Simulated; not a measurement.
Input of the run:

```
crystal:
  lattice:
    - [4.906, 0.0, 0.0]
    - [0.0, 4.906, 0.0]
    - [0.0, 0.0, 4.906]
  atoms:
    - { symbol: La, position: [0.0, 0.0, 0.0] }
    - { symbol: Pb, position: [0.0, 0.5, 0.5] }
    - { symbol: Pb, position: [0.5, 0.0, 0.5] }
    - { symbol: Pb, position: [0.5, 0.5, 0.0] }
kpoints:
  mp_grid: { grid: [9, 9, 9] }
  band_path:
    path:
      - [0.0, 0.0, 0.0]
      - [0.0, 0.5, 0.0]
      - [0.5, 0.5, 0.0]
      - [0.0, 0.0, 0.0]
      - [0.5, 0.5, 0.5]
      - [0.0, 0.5, 0.0]
      - [0.5, 0.5, 0.5]
      - [0.5, 0.5, 0.0]
    npoints: 8
scf:
  occupations: { method: fermi_dirac, width: 0.05 }
hamiltonian:
  xc: pbe
  pseudopotentials: { kind: all_electron, datasets: crystal }
output:
  forces: true
  stress: true
  eigenvalues: true
  efg: { contact_densities: true }
```

What does the calculation give for the electronic structure? The path is Γ–X–M–Γ–R–X–R–M.

A metal: 2 bands cross the Fermi level along this path. Bands cross the Fermi level on Γ–X, X–M, M–Γ, Γ–R, R–X and X–R, and not on R–M. At Γ the nearest levels lie 2.41 eV below and 0.74 eV above the Fermi level.

Spin-orbit coupling is left out, which matters for Pb.

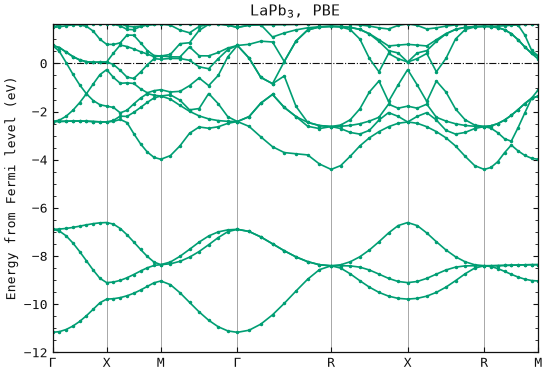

Band structure. Energies are counted from the Fermi level. The path runs straight from each named point to the next.

The calculation behind this (4 atoms in its input) took 63 s of wall time on one thread (processor not recorded). The program was a development build.
